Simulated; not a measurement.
**Elastic-constant calculation, with input and output: LiCl**

System: LiCl (2 atoms in the cell).
Method: DFT, PBEsol, PAW with the program's default frozen-core files, scalar-relativistic; elastic constants from stresses of strained cells, no spin polarisation.

The structure derives from an entry of the Crystallography Open Database. It belongs to a series of runs on one base structure; here: at 10 GPa, PAW files.

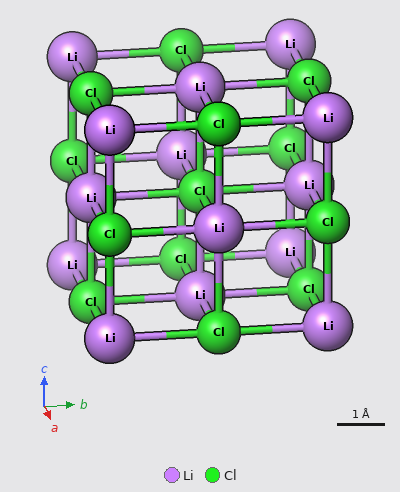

**Figure 1.** The structure as given in the input (ball-and-stick view of the cell 4 times as large as that of the calculation, set on its symmetry axes, seen at an oblique angle).

**Input file**
```yaml
crystal:
  lattice:
    - [0.0, 2.37783937009, 2.37783937009]
    - [2.37783937009, 0.0, 2.37783937009]
    - [2.37783937009, 2.37783937009, 0.0]
  atoms:
    - { symbol: Li, position: [0.0, 0.0, 0.0] }
    - { symbol: Cl, position: [0.5, 0.5, 0.5] }
kpoints:
  mp_grid: { grid: [8, 8, 8] }
scf:
  occupations: { method: fixed }
hamiltonian:
  xc: pbesol
  pseudopotentials: { kind: paw }
elastic:
  mode: relaxed_ion
  stencil: two_point
  amplitude: 0.003
```

Run on 1 thread of Arm Neoverse N1, 24 GiB of memory available, shared host.

Command:
```bash
dft run input.yaml --threads 1 --pin off --max-ram 2560MiB --backend cpu --events-out ev --progress --plain --runs-dir out
```

**Output**
```
Engine: dft, aarch64-unknown-linux-gnu
Pseudopotentials: kind: paw
Pseudopotential: Li, paw, valence charge 3, recommended cutoff 420 eV (normal), Li.paw
Pseudopotential: Cl, paw, valence charge 7, recommended cutoff 420 eV (normal), Cl.paw
Functional definition: PBEsol
  exchange = pbesol_x
  correlation = pbesol_c
Crystal: 2 atoms, lattice volume = 26.889 Å³
Basis set: ecut = 420 eV, 531 PW (Γ), exchange–correlation on 48×48×48 points (8 copies of the dense FFT grid, shifted against one another)
Bands: 9, of which v1, the nominal top of the filled ones, is band 5 counted from 1 (4 counted from 0)
Symmetry: 48 space group operations
Space group: Fm-3m (ITA 225), of the structure as read, at distance tolerance 3.0e-5 Å
k-points: 29 of 512
Non-local potential: Li, projectors of the file, l = 0: 3, l = 1: 2, l = 2: 1
Non-local potential: Cl, projectors of the file, l = 0: 2, l = 1: 2, l = 2: 2
PAW form: soft (Blöchl's): semilocal exchange-correlation on the pseudo side does not see the compensation charge
PAW frozen core: Cl, regenerated for the run's functional, and the local potential with it (the file was generated under x = pbe(κ = 0.804, μ = 0.2195149727645171), c = pbe(β = 0.06672455060314922))
PAW one-centre angular grid: Li, 110 points (default); XC on 64 Gauss nodes
PAW one-centre angular grid: Cl, 110 points (default); XC on 64 Gauss nodes
Initial density: superposition of atomic densities (neutral atoms: chi_scale 0, normalization atom), corrected by the library's trained network
Initial wavefunctions: pseudopotential atomic-orbital guess
Functional: x = pbesol(κ = 0.804, μ = 0.12345679012345678), c = pbesol(β = 0.046)
SCF iter   1: F=—  HF=-1267.337020 eV  |F-HF|=—  |Δ(HF+E_count)|=         —  Δρ=4.31e-3  dr2=5.60e-3  ethr=1.77e-3  ⟨swp⟩=4.9  Hψ=1652  notcnv=0  defer=48
preconditioner: auto → none  [insulator: Δε(μ)=6.674 eV  Ē_g=15.133 eV  n_scr=8 (ndim 8)  ℏωp=20.3 eV  f_vac=0.000  ε∞_Penn≈2.8]
SCF iter   2: F=—  HF=-1267.334705 eV  |F-HF|=—  |Δ(HF+E_count)|=   2.32e-3  Δρ=1.42e-3  dr2=2.95e-4  ethr=5.60e-5  ⟨swp⟩=3.0  Hψ=670  notcnv=0  defer=53
SCF iter   3: F=—  HF=-1267.334621 eV  |F-HF|=—  |Δ(HF+E_count)|=   8.36e-5  Δρ=4.12e-4  dr2=2.39e-5  ethr=2.95e-6  ⟨swp⟩=2.0  Hψ=427  notcnv=0  defer=52
SCF iter   4: F=—  HF=-1267.334632 eV  |F-HF|=—  |Δ(HF+E_count)|=   1.03e-5  Δρ=4.61e-5  dr2=2.98e-7  ethr=2.39e-7  ⟨swp⟩=2.0  Hψ=290  notcnv=0  defer=1
SCF iter   5: F=—  HF=-1267.334633 eV  |F-HF|=—  |Δ(HF+E_count)|=   1.18e-6  Δρ=3.22e-6  dr2=6.84e-10  ethr=2.98e-9  ⟨swp⟩=2.8  Hψ=434  notcnv=0
SCF iter   6: F=—  HF=-1267.334633 eV  |F-HF|=—  |Δ(HF+E_count)|=   1.01e-9  Δρ=2.33e-7  dr2=1.14e-11  ethr=6.84e-12  ⟨swp⟩=2.4  Hψ=399  notcnv=0
SCF iter   7: F=-1267.334633 eV  HF=-1267.334633 eV  |F-HF|=4.55e-13  |Δ(HF+E_count)|=  1.55e-11  Δρ=1.66e-8  dr2=3.56e-14  ethr=1.00e-12  ⟨swp⟩=4.2  Hψ=1485  notcnv=0
SCF 1 converged in 7 iterations: F = -1267.334633 eV  dr2 = 3.56e-14
  greatest PAW one-centre occupation: 1.000 electrons in one spin orbital (limit 2), on the Li atom at site 0 (counted from 0), in its partial waves of l = 0
Crystal: 2 atoms, lattice volume = 26.809 Å³
Symmetry: 16 space group operations
k-points: 59 of 512
Initial density: handed on by an earlier stage of this run
Initial wavefunctions: those handed on with the density
iter 1 solved again at ethr=3.39e-8 eV; its pass at ethr=3.10e-3 eV (dr2=3.39e-6 eV) is discarded
SCF iter   1: F=—  HF=-1267.329503 eV  |F-HF|=—  |Δ(HF+E_count)|=         —  Δρ=1.81e-4  dr2=8.56e-6  ethr=3.39e-8  ⟨swp⟩=3.1  Hψ=3914  notcnv=0  defer=114
eigensolver tolerance schedule calibrated: the retry pair's looser diagonalisation under-reported the residual by θ = 0.60 (0.12/decade); ethr = c·dr2/N_el runs at the constant in force after the calibration composes with the one it found (an armed cap, an earlier calibration), c = 6.7e-2
preconditioner: auto → none  [insulator: Δε(μ)=6.717 eV  Ē_g=15.182 eV  n_scr=8 (ndim 8)  ℏωp=20.3 eV  f_vac=0.000  ε∞_Penn≈2.8]
SCF iter   2: F=—  HF=-1267.329508 eV  |F-HF|=—  |Δ(HF+E_count)|=   4.91e-6  Δρ=7.60e-5  dr2=1.52e-6  ethr=3.39e-8  ⟨swp⟩=2.3  Hψ=767  notcnv=0  defer=40
SCF iter   3: F=—  HF=-1267.329505 eV  |F-HF|=—  |Δ(HF+E_count)|=   2.91e-6  Δρ=8.80e-6  dr2=9.67e-9  ethr=1.03e-8  ⟨swp⟩=2.8  Hψ=758  notcnv=0  defer=3
SCF iter   4: F=—  HF=-1267.329505 eV  |F-HF|=—  |Δ(HF+E_count)|=   5.09e-9  Δρ=6.78e-7  dr2=1.05e-10  ethr=6.51e-11  ⟨swp⟩=2.5  Hψ=807  notcnv=0  defer=3
SCF iter   5: F=—  HF=-1267.329505 eV  |F-HF|=—  |Δ(HF+E_count)|=  3.00e-11  Δρ=1.89e-7  dr2=1.20e-11  ethr=7.09e-13 (applied; sched 1.00e-12)  ⟨swp⟩=2.0  Hψ=761  notcnv=0  defer=3
SCF iter   6: F=—  HF=-1267.329505 eV  |F-HF|=—  |Δ(HF+E_count)|=  1.36e-12  Δρ=6.63e-8  dr2=1.50e-12  ethr=8.11e-14 (applied; sched 1.00e-12)  ⟨swp⟩=2.5  Hψ=733  notcnv=0  defer=3
SCF iter   7: F=-1267.329505 eV  HF=-1267.329505 eV  |F-HF|=2.27e-13  |Δ(HF+E_count)|=  6.82e-13  Δρ=1.57e-8  dr2=7.96e-14  ethr=1.00e-12  ⟨swp⟩=2.6  Hψ=1828  notcnv=0
SCF 2 converged in 7 iterations: F = -1267.329505 eV  dr2 = 7.96e-14
Crystal: 2 atoms, lattice volume = 26.970 Å³
iter 1 solved again at ethr=2.80e-11 eV; its pass at ethr=3.10e-3 eV (dr2=2.80e-9 eV) is discarded
SCF iter   1: F=—  HF=-1267.339531 eV  |F-HF|=—  |Δ(HF+E_count)|=         —  Δρ=3.32e-6  dr2=2.78e-9  ethr=2.80e-11  ⟨swp⟩=2.2  Hψ=3661  notcnv=0  defer=60
preconditioner: auto → none  [insulator: Δε(μ)=6.711 eV  Ē_g=15.150 eV  n_scr=8 (ndim 8)  ℏωp=20.2 eV  f_vac=0.000  ε∞_Penn≈2.8]
SCF iter   2: F=—  HF=-1267.339538 eV  |F-HF|=—  |Δ(HF+E_count)|=   6.84e-6  Δρ=1.25e-6  dr2=3.22e-10  ethr=2.78e-11  ⟨swp⟩=2.0  Hψ=826  notcnv=0  defer=60
SCF iter   3: F=—  HF=-1267.339538 eV  |F-HF|=—  |Δ(HF+E_count)|=  8.75e-11  Δρ=3.06e-7  dr2=2.24e-11  ethr=3.22e-12  ⟨swp⟩=2.1  Hψ=831  notcnv=0  defer=60
SCF iter   4: F=—  HF=-1267.339538 eV  |F-HF|=—  |Δ(HF+E_count)|=  6.82e-13  Δρ=6.79e-8  dr2=5.90e-13  ethr=2.24e-13 (applied; sched 1.00e-12)  ⟨swp⟩=2.6  Hψ=838  notcnv=0  defer=60
SCF iter   5: F=-1267.339538 eV  HF=-1267.339538 eV  |F-HF|=0.00e0  |Δ(HF+E_count)|=    0.00e0  Δρ=1.09e-8  dr2=1.39e-14  ethr=1.00e-12  ⟨swp⟩=4.0  Hψ=1568  notcnv=0
SCF 3 converged in 5 iterations: F = -1267.339538 eV  dr2 = 1.39e-14
Symmetry: 8 space group operations
k-points: 95 of 512
iter 1 solved again at ethr=1.95e-8 eV; its pass at ethr=3.10e-3 eV (dr2=1.95e-6 eV) is discarded
SCF iter   1: F=—  HF=-1267.334595 eV  |F-HF|=—  |Δ(HF+E_count)|=         —  Δρ=5.72e-5  dr2=1.79e-7  ethr=1.95e-8  ⟨swp⟩=3.1  Hψ=6267  notcnv=0  defer=161
preconditioner: auto → none  [insulator: Δε(μ)=6.697 eV  Ē_g=15.166 eV  n_scr=8 (ndim 8)  ℏωp=20.3 eV  f_vac=0.000  ε∞_Penn≈2.8]
SCF iter   2: F=—  HF=-1267.334602 eV  |F-HF|=—  |Δ(HF+E_count)|=   6.56e-6  Δρ=2.92e-5  dr2=4.66e-8  ethr=1.79e-9  ⟨swp⟩=2.7  Hψ=1139  notcnv=0  defer=71
SCF iter   3: F=—  HF=-1267.334602 eV  |F-HF|=—  |Δ(HF+E_count)|=   1.23e-7  Δρ=9.90e-7  dr2=1.57e-10  ethr=4.66e-10  ⟨swp⟩=2.3  Hψ=1240  notcnv=0  defer=71
SCF iter   4: F=—  HF=-1267.334602 eV  |F-HF|=—  |Δ(HF+E_count)|=  9.05e-11  Δρ=3.17e-7  dr2=2.44e-11  ethr=1.57e-12  ⟨swp⟩=2.1  Hψ=1256  notcnv=0  defer=71
SCF iter   5: F=—  HF=-1267.334602 eV  |F-HF|=—  |Δ(HF+E_count)|=  2.05e-12  Δρ=5.29e-8  dr2=3.57e-13  ethr=2.44e-13 (applied; sched 1.00e-12)  ⟨swp⟩=2.2  Hψ=1163  notcnv=0  defer=71
SCF iter   6: F=-1267.334602 eV  HF=-1267.334602 eV  |F-HF|=2.27e-13  |Δ(HF+E_count)|=  2.27e-13  Δρ=7.59e-9  dr2=8.45e-15  ethr=1.00e-12  ⟨swp⟩=4.0  Hψ=2499  notcnv=0
SCF 4 converged in 6 iterations: F = -1267.334602 eV  dr2 = 8.45e-15
iter 1 solved again at ethr=1.00e-12 eV; its pass at ethr=3.10e-3 eV (dr2=8.20e-11 eV) is discarded
SCF iter   1: F=—  HF=-1267.334595 eV  |F-HF|=—  |Δ(HF+E_count)|=         —  Δρ=1.02e-6  dr2=1.12e-10  ethr=1.00e-12  ⟨swp⟩=2.7  Hψ=6146  notcnv=0  defer=97
SCF iter   2: F=—  HF=-1267.334602 eV  |F-HF|=—  |Δ(HF+E_count)|=   6.71e-6  Δρ=5.24e-7  dr2=2.68e-11  ethr=1.00e-12  ⟨swp⟩=3.0  Hψ=1794  notcnv=0  defer=97
SCF iter   3: F=—  HF=-1267.334602 eV  |F-HF|=—  |Δ(HF+E_count)|=  1.73e-11  Δρ=3.24e-7  dr2=6.86e-12  ethr=2.68e-13 (applied; sched 1.00e-12)  ⟨swp⟩=2.0  Hψ=1330  notcnv=0  defer=97
SCF iter   4: F=—  HF=-1267.334602 eV  |F-HF|=—  |Δ(HF+E_count)|=  2.00e-11  Δρ=4.24e-8  dr2=1.26e-13  ethr=6.86e-14 (applied; sched 1.00e-12)  ⟨swp⟩=2.0  Hψ=1310  notcnv=0  defer=97
SCF iter   5: F=—  HF=-1267.334602 eV  |F-HF|=—  |Δ(HF+E_count)|=  4.55e-13  Δρ=3.83e-8  dr2=1.24e-13  ethr=1.00e-12  ⟨swp⟩=4.0  Hψ=2458  notcnv=0
SCF iter   6: F=-1267.334602 eV  HF=-1267.334602 eV  |F-HF|=9.09e-13  |Δ(HF+E_count)|=  4.55e-13  Δρ=1.40e-8  dr2=1.46e-14  ethr=1.00e-12  ⟨swp⟩=2.0  Hψ=2618  notcnv=0
SCF 5 converged in 6 iterations: F = -1267.334602 eV  dr2 = 1.46e-14
SCF converged after 7 iterations
Free energy (F): -1267.334633 eV
Harris-Foulkes:  -1267.334633 eV  (|F-HF|=4.55e-13)
Internal energy: -1267.334633 eV  (E = F + TS)
E sigma→0 (E₀):  -1267.334633 eV
Fermi energy:    3.909711 eV
--- Per-component energies (eV) ---
  E_band       = -83.943949
  E_kinetic    = 186.540567
  E_local      = -276.487954  (includes V_loc(G=0)·N_el)
  E_nonlocal   = -3.862885
  E_hartree    = 78.399797
  E_xc         = -118.485144
  E_vxc        = -137.704466  (∫ρ·V_xc dr)
  E_paw        = -661.635728  (= ΣΔE_a)
  E_vpaw       = -9.228913  (= ΣTr[D̂ρ^β])
  E_aug_tail   = 0.000110  (compensation charges beyond the density's cutoff)
  E_ewald      = -471.881828
  E_core_change = 0.078432  (= ΣΔE_core)
  E_smearing   = -0.000000  (= −TS)
  E_closure    = 0.000000  (closes the sum)
  Σ components = -1267.334633   (vs F -1267.334633, Δ=0.00e0)
--- Forces (eV/Å), atoms counted from 1 ---
  atom   1  Li    -0.00000000     0.00000000     0.00000000
  atom   2  Cl     0.00000000     0.00000000     0.00000000
  max |Σ_I F_I| component: 6.64e-30 eV/Å
--- Stress (GPa, compression-positive) ---
        9.961892       0.000000       0.000000
        0.000000       9.961892       0.000000
       -0.000000      -0.000000       9.961892
  P = ⅓ Tr σ = 9.9619 GPa (99.619 kbar)
--- Band table (eV; the first three rows and the last of 29) ---
  k-point 0: bands = ["-38.6838", "-10.4538", "3.9097", "3.9097", "3.9097", "11.5690", "15.6156", "15.6156", "15.6156"]
  k-point 1: bands = ["-38.6823", "-10.3352", "3.1851", "3.8468", "3.8468", "11.9836", "15.0221", "15.6765", "15.6765"]
  k-point 2: bands = ["-38.6789", "-10.0249", "1.7272", "3.7062", "3.7062", "11.6856", "14.5543", "14.5543", "15.8333"]
  k-point 28: bands = ["-38.6712", "-9.0654", "0.7789", "0.7789", "2.3822", "14.1042", "14.3816", "14.7587", "14.7587"]
--- Elastic constants: 2 strain directions × 2 members + reference (group order 48) ---
  dense FFT box of the reference and of every strained cell: 24×24×24
  strains applied: 11, 23; error gains: componentwise 1.00 (the most a stress slope's error grows in a printed constant), spectral 1.73 (1 for all six strains in a standard setting)
  C = ∂σ_k/∂η_j (tension-positive GPa; Voigt order 11 22 33 23 13 12):
       147.954     37.514     37.514      0.000      0.000     -0.000
        37.514    147.954     37.514      0.000      0.000     -0.000
        37.514     37.514    147.954      0.000      0.000      0.000
         0.000      0.000      0.000     35.755      0.000     -0.000
        -0.000     -0.000      0.000     -0.000     35.755      0.000
        -0.000      0.000      0.000     -0.000      0.000     35.755
  reference stress σ⁰ (GPa):     -9.962     -9.962     -9.962      0.000      0.000     -0.000
  C* (energy form; C + prestress term) asymmetry max|C*_kj − C*_jk| = 7.105e-15 GPa — a small one proves nothing (zero by symmetry where the batch's group is 432, −43m or m−3m); a large one is finite-difference/SCF noise where every solve meets its electron count
  moduli (Voigt/Reuss/Hill, GPa): K = 74.33/74.33/74.33   G = 43.54/41.62/42.58   E = 107.26   ν = 0.259
  mechanically stable: yes (min eigenvalue of sym C = 35.75 GPa)
  strain η (Voigt 11):  stress-route row diagonal C_11 = 147.95 GPa, energy-path curvature d²(F+E_count+ΔE)/dδ²/Ω₀ = 147.96 GPa
         δ    σ_11 (GPa)             F (eV)   n_scf  n_hpsi   n_pw
    -3.000e-3     -10.4123       -1267.3295047       7   10276    544   relax 0 steps, max|allowed force component| 4.01e-31 eV/Å
     3.000e-3      -9.5246       -1267.3395378       5    8432    544   relax 0 steps, max|allowed force component| 1.27e-30 eV/Å
  strain η (Voigt 23):  stress-route row diagonal C_44 = 35.75 GPa, energy-path curvature d²(F+E_count+ΔE)/dδ²/Ω₀ = 40.74 GPa
         δ    σ_23 (GPa)             F (eV)   n_scf  n_hpsi   n_pw
    -3.000e-3      -0.1073       -1267.3346022       6   14706    544   relax 0 steps, max|allowed force component| 3.35e-30 eV/Å
     3.000e-3       0.1073       -1267.3346022       6   16798    544   relax 0 steps, max|allowed force component| 7.00e-30 eV/Å
```

**File elastic.tsv**
```
# convention: tension-positive GPa; Voigt order 11 22 33 23 13 12; engineering shear strains; stresses and constants hold the Pulay correction, whose part of sigma0, of c and of each member's stress the lines and columns named pulay_correction_..._gpa give (of
# sigma0_gpa = -9.9618923162e0 -9.9618923162e0 -9.9618923162e0 1.8528889464e-16 0.0000000000e0 -6.4851113125e-16
# pulay_correction_sigma0_gpa = -4.1014692437e-3 -4.1014692437e-3 -4.1014692437e-3 -7.0682103975e-22 2.8272841590e-21 -0.0000000000e0
# c_energy_asymmetry_gpa = 7.1054273576e-15
# group_order = 48
# error_gain_componentwise = 1.0000000000e0	error_gain_spectral = 1.7320508076e0
# k_voigt_gpa = 7.4327392213e1	k_reuss_gpa = 7.4327392213e1	k_hill_gpa = 7.4327392213e1
# g_voigt_gpa = 4.3540796207e1	g_reuss_gpa = 4.1623722374e1	g_hill_gpa = 4.2582259290e1
# youngs_gpa = 1.0726306212e2	poisson = 2.5948063711e-1
# min_eigenvalue_gpa = 3.5754733906e1	stable = true
# k	c_k1_gpa	c_k2_gpa	c_k3_gpa	c_k4_gpa	c_k5_gpa	c_k6_gpa	c_energy_k1_gpa	c_energy_k2_gpa	c_energy_k3_gpa	c_energy_k4_gpa	c_energy_k5_gpa	c_energy_k6_gpa	pulay_correction_c_k1_gpa	pulay_correction_c_k2_gpa	pulay_correction_c_k3_gpa	pulay_correction_c_k4_gpa	pu
```

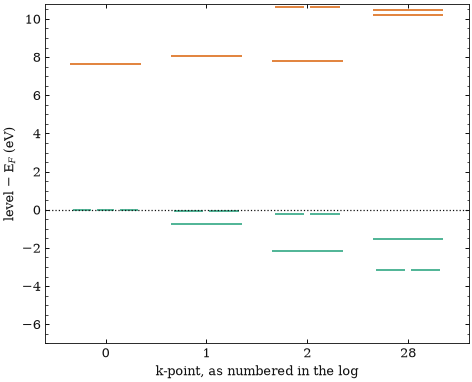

**Figure 2.** Kohn–Sham levels near the Fermi level (dotted) at the few k-points that the log prints; levels within 0.02 eV of each other stand side by side. Among these points the highest filled and lowest empty levels are 7.66 eV apart; the gap on the full mesh, 6.72 eV, has an edge at a point that isn't printed.

**Key numbers**

```json
{"quantity": "outcome", "value": "converged"}
{"quantity": "space group (tolerance 0.01 Å)", "value": "Fm-3m (225)"}
{"quantity": "electrons treated", "value": "10"}
{"quantity": "free energy", "value": "−1267.3346 eV"}
{"quantity": "Fermi energy", "value": "3.910 eV"}
{"quantity": "gap on the k-point mesh", "value": "6.72 eV"}
{"quantity": "pressure", "value": "9.96 GPa"}
{"quantity": "largest force (length of the vector)", "value": "under 0.001 eV/Å"}
{"quantity": "wall time", "value": "8.3 s"}
{"quantity": "peak memory", "value": "0.29 GiB"}
```

**Remarks**

The cell is under a pressure of 10.0 GPa at this level, so it is not at its equilibrium volume.
